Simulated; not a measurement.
# How the atoms of AgRhO₂ vibrate

AgRhO₂ (space group R3̄m, No. 166), with a = 3.024 Å and c = 18.342 Å. The arrows show how the atoms move in three of the vibrations at the zone centre; half a period later all arrows turn round. Modes computed with LDA by linear response (a plane-wave cutoff of 420 eV and 15 × 15 × 15 k-points), at the computed lattice constants.

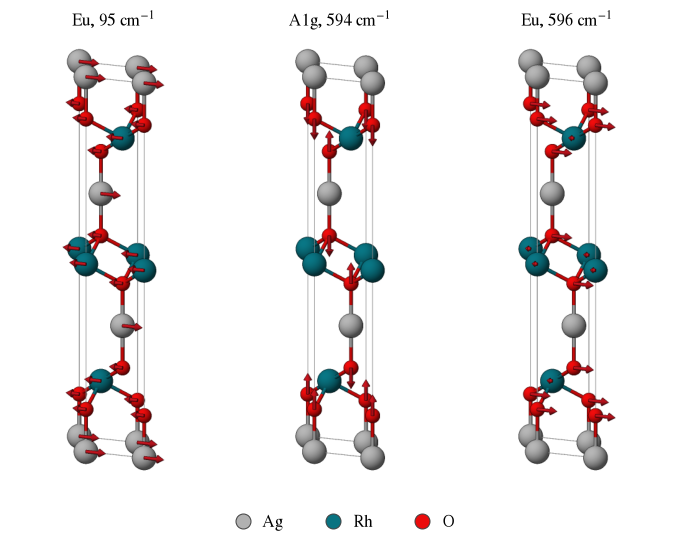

- The Eu mode at 95 cm⁻¹ is twofold, so the motion can also point elsewhere; in it Ag has 55 % of the kinetic energy.
- The A1g mode at 594 cm⁻¹: only O atoms move. It absorbs no infrared light.
- The Eu mode at 596 cm⁻¹ is twofold, so the motion can also point elsewhere; in it O has 79 % of the kinetic energy.
- For polar vibrations these are the transverse frequencies; the longitudinal partner, which the crystal's own electric field lifts, lies higher.

The structure is taken as given: this run doesn't tell whether it is the form that the compound takes at room conditions.

Run time: 28 min on 2 threads of Intel Xeon Platinum 8375C at 2.90GHz (Ice Lake), shared host (DFPT phonons, LDA, AgRhO2, 4 atoms, k-mesh 15×15×15, cutoff 420 eV).
